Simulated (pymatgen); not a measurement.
# KMnP seen with X-rays and with neutrons

KMnP in the tetragonal space group P4/nmm, with a = 4.275 Å and c = 7.668 Å. Both patterns were computed from this one structure by kinematic theory, for Cu Kα radiation (1.5418 Å) and neutrons of 1.225 Å (nuclear scattering alone). The axis d doesn’t depend on the wavelength, so lines of the same planes stand at the same place.

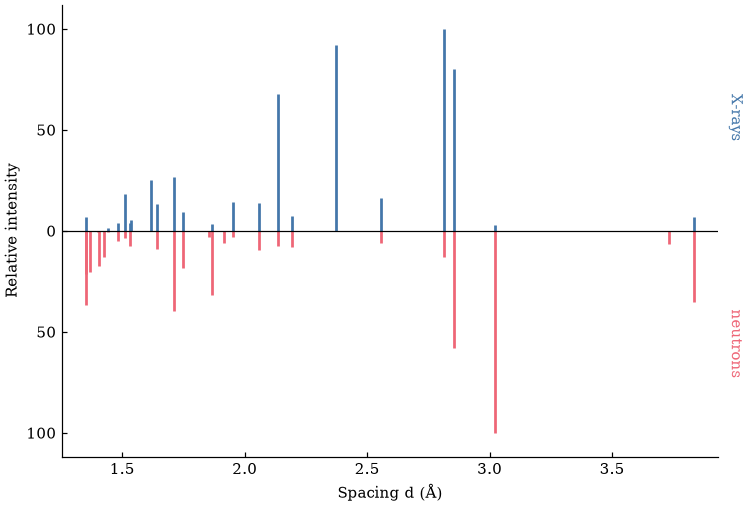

In the range that both cover, (111) (d = 2.812 Å) is the strongest line with X-rays and (110) (d = 3.023 Å) with neutrons. (110) goes from 3 % with X-rays to 100 % with neutrons. (111) goes from 100 % with X-rays to 13 % with neutrons. X-rays scatter from electrons, so Mn with 25 of them outweighs P with 15, and the atoms' scattering falls off towards small d. Neutrons scatter from nuclei, without such a fall-off, and with scattering lengths that have nothing to do with the number of electrons: −3.7 fm for Mn, 3.7 fm for K and 5.1 fm for P. The negative sign of Mn means a phase opposite to that of the other nuclei. The X-ray pattern was computed with B factors of 0.9 to 1.2 Å², the neutron pattern with B factors of 0.6 to 1.0 Å². Both patterns are scaled to their strongest line in the range shown; lines under about 1 % are missing.

Wall times of the underlying runs (pymatgen, KMnP), all on 1 thread of Arm Neoverse V1, shared host:

| run | wall time |
| --- | --- |
| X-ray powder pattern | 1.5 s |
| neutron powder pattern | 1.4 s |
